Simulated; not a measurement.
# Phonon branches of TiCo

TiCo (space group Pm3̄m, No. 221); a = 2.985 Å. The phonons were computed with PBE by density-functional perturbation theory on 4 × 4 × 4 wavevectors (a plane-wave cutoff of 420 eV and 12 × 12 × 12 k-points), at the computed lattice constants. The density of states beside it is slightly smoothed.

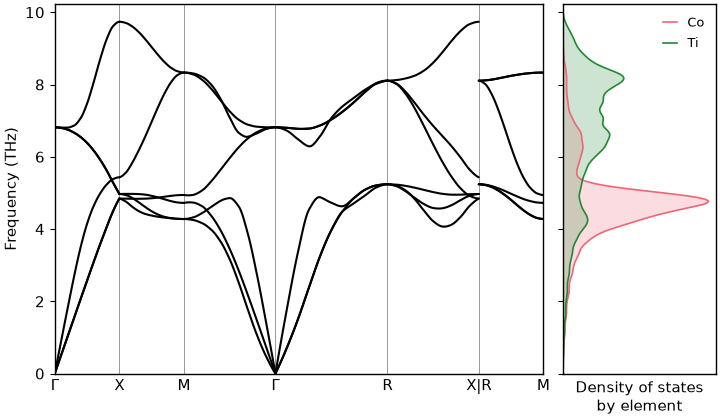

The highest frequency on these lines is 9.74 THz, at X. The slopes of the acoustic branches next to Γ give speeds of sound towards X of 3.1 km/s for the two transverse waves and 5.4 km/s for the longitudinal one. Along Γ–X, for example, the two lowest branches coincide: they are the transverse acoustic pair, which reaches 4.84 THz at X. With these modes the heat capacity at 300 K is 93 % of the Dulong–Petit value.

Whether TiCo takes this structure at room conditions isn't tested here. The run is spin-polarised and ferromagnetic; other magnetic orders weren't compared here.

The run (DFPT phonons and electron-phonon coupling, PBE, spin-polarised, TiCo, 2 atoms, k-mesh 12×12×12, cutoff 420 eV, q-mesh 4×4×4, dense mesh 20×20×20) took 9.6 min on 4 threads of Arm Neoverse V2, shared host.
